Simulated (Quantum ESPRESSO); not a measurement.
# CsI: electron bands

CsI, cubic, space group Pm3̄m (No. 221), with a = 4.567 Å. The plot shows bands computed with PBE and spin–orbit coupling in Quantum ESPRESSO (a plane-wave cutoff of 952 eV and 6 × 6 × 6 k-points). Zero is the top of the valence band.

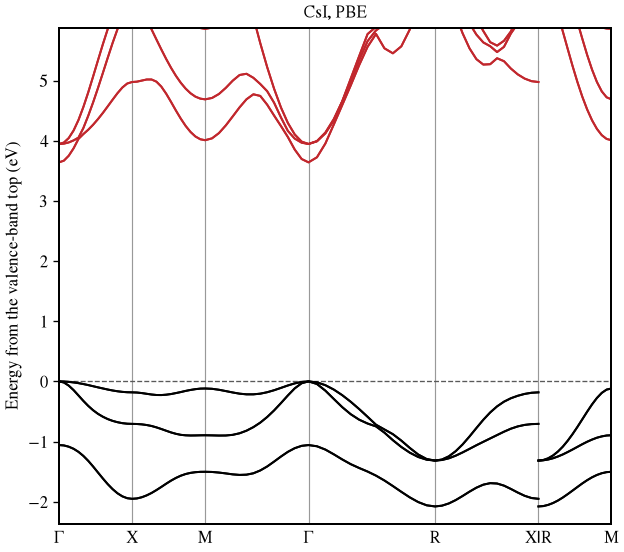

## Questions

1. Where on the path does the valence band peak?
2. Where does the lowest empty state lie?
3. Is the gap on this path direct, and how large is it?

## Answers

1. At Γ.
2. At Γ.
3. Direct, 3.64 eV.

PBE as a rule gives too small a gap, so the measured one is probably larger.

Wall times in the study that this comes from, which may hold more runs than are used here (Quantum ESPRESSO's pw.x, PBE, spin-orbit, CsI, 2 atoms, cutoff 952.4 eV), all on 4 MPI ranks of Arm Neoverse V2, shared host:

| run | k-mesh | wall time |
| --- | --- | --- |
| SCF | 6×6×6 | 31 s |
| bands at fixed density | – | 3.5 min |

Each time is that of one step. Some steps read the files of earlier runs, which need not all be listed here.

[This study's Quantum ESPRESSO runs used version 7.5.]
